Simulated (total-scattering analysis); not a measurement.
# The spinel solid solution Zn(Cr₀.₅₆,Fe₀.₂₃,Al₀.₂₁)₂O₄ on heating

448 atoms of the spinel solid solution Zn(Cr₀.₅₆,Fe₀.₂₃,Al₀.₂₁)₂O₄ were heated step by step at zero pressure. The method: classical molecular dynamics, Morse and Coulomb pair potential with partial charges (Pedone, Malavasi, Menziani, Cormack and Segre, J. Phys. Chem. B 110, 11780 (2006)). Each point is an average over 5.2 ps; the energy holds the mean potential energy and 3/2 kT of motion. The runs at 2120 and 3290 K are left out, neither a sound crystal nor a full liquid.

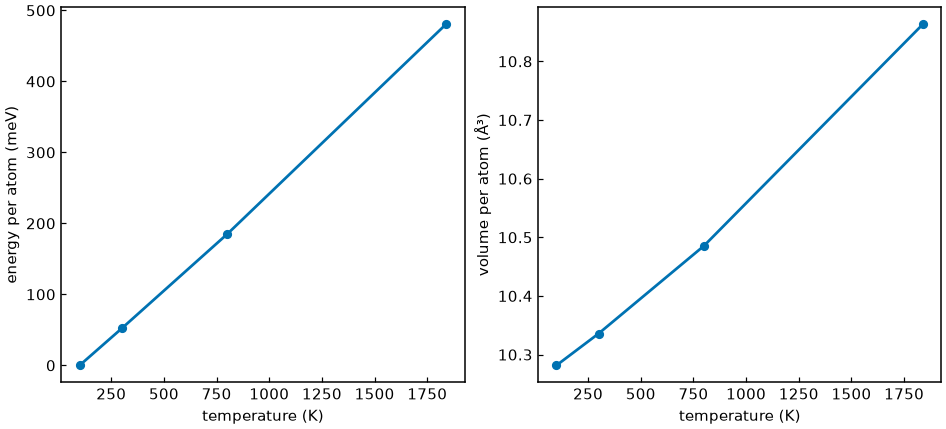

In the crystal the energy rises in a nearly straight line. Up to 800 K its slope is 3.07 k per atom (k is Boltzmann's constant). Classical mechanics gives 3 k for atoms on harmonic springs, half in motion and half in the springs: the rule of Dulong and Petit. Quantum effects, which this run leaves out, would lower it at low temperature. The volume per atom grows with it. A straight line up to 800 K means a linear expansion coefficient of 9.4 × 10⁻⁶ per K (a third of the relative slope of the volume). That is this potential's value, not a measured one. None of the runs shown melted in its few picoseconds. A small perfect crystal without a surface can be heated well beyond its melting point before it melts.

Unless a measurement is named, the values are calculated.

The run (LAMMPS, dynamics of 58154 steps in all, Al27Zn64Cr72Fe29O256, 448 atoms) took 1.8 min on 1 thread of Intel Xeon 6975P-C (Granite Rapids), shared host.
